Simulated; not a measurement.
# RbVF₃: contact shifts fall as the crystal warms

RbVF₃, cubic, space group Pm3̄m (No. 221). Each V ion has spin 3/2; the little of its spin density that sits at the other nuclei shifts their NMR lines. That density was computed with PBEsol (U = 3.25 eV on V), relaxed atoms and all moments parallel, and scaled down to the polarisation that a field gives above the ordering temperature, as S(S + 1)/(T − θ), with θ set to zero, which leaves the size of the shifts rough.

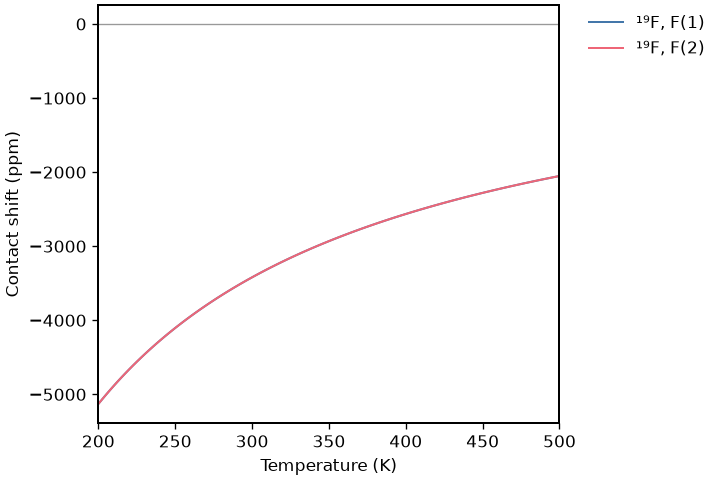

F(1) and F(2) shift about equally far; that of F(1) goes from −4660 ppm at 220 K to −2140 ppm at 480 K. Nearest V atoms: two at 2.09 Å from F(1); two at 2.09 Å from F(2). That doubling the temperature halves each shift follows from θ = 0 (Curie's law). Rb is not drawn. Where the shift is negative, as on F(1) and F(2), the spin density at the nucleus points against the moments. A line that moves so with temperature is how one tells a paramagnetic shift from an ordinary chemical shift, which hardly moves. Orbital shifts and those from an anisotropic g aren't included.

Run time: 19 s on 4 threads of Arm Neoverse N1, shared host (SCF and fields at the nuclei, PBEsol+U, spin-polarised, RbVF3, 10 atoms, k-mesh 3×6×6, cutoff 420 eV).
